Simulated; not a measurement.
# X-ray emission from the valence band of PtSe₂

Sudovikovite (PtSe₂) (space group P3̄m1, No. 164), with a = 3.724 Å and c = 5.062 Å. Computed with PBEsol (a plane-wave cutoff of 420 eV and 12 × 12 × 6 k-points); the density of states was taken on 12 × 12 × 8 k-points. Each emission line was made from the density of states around the emitting atom, broadened by 0.8 eV (Gaussian, full width), by the core hole's lifetime and by 0.08 eV more for each eV of depth, for the lifetime of the hole that is left in the band, without transition matrix elements; energies count from the Fermi level, not from the core level.

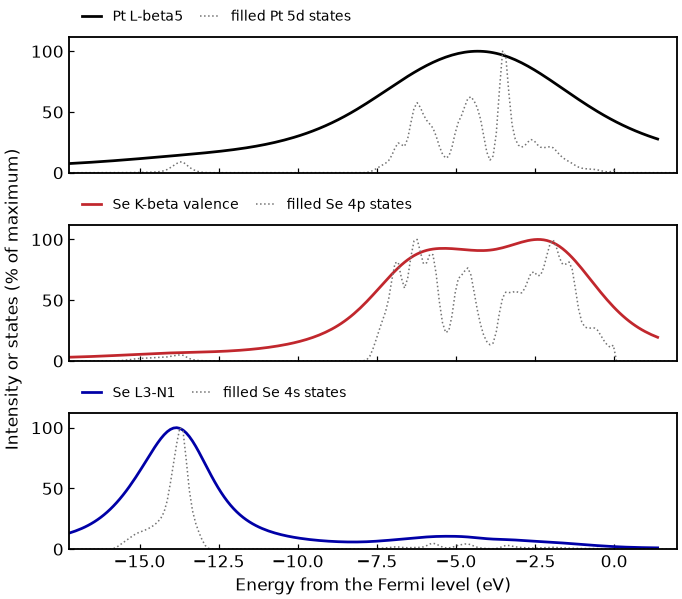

Maxima of at least 15 % of a line's height: Pt L-beta5 at −4.3 eV; Se K-beta valence at −5.4 eV (93 %) and −2.4 eV (100 %); Se L3-N1 at −13.8 eV. Each line shows only some of the states around its own atom: Pt L-beta5 the d states of Pt; Se K-beta valence the p states of Se; Se L3-N1 the s states of Se.

The run has no spin–orbit coupling, which matters for Pt.

The run (SCF, fields at the nuclei and DOS, PBEsol, PtSe2, 3 atoms, k-mesh 12×12×6, cutoff 420 eV, dense mesh 12×12×8) took 6.6 s on 4 threads of Arm Neoverse V2, shared host.
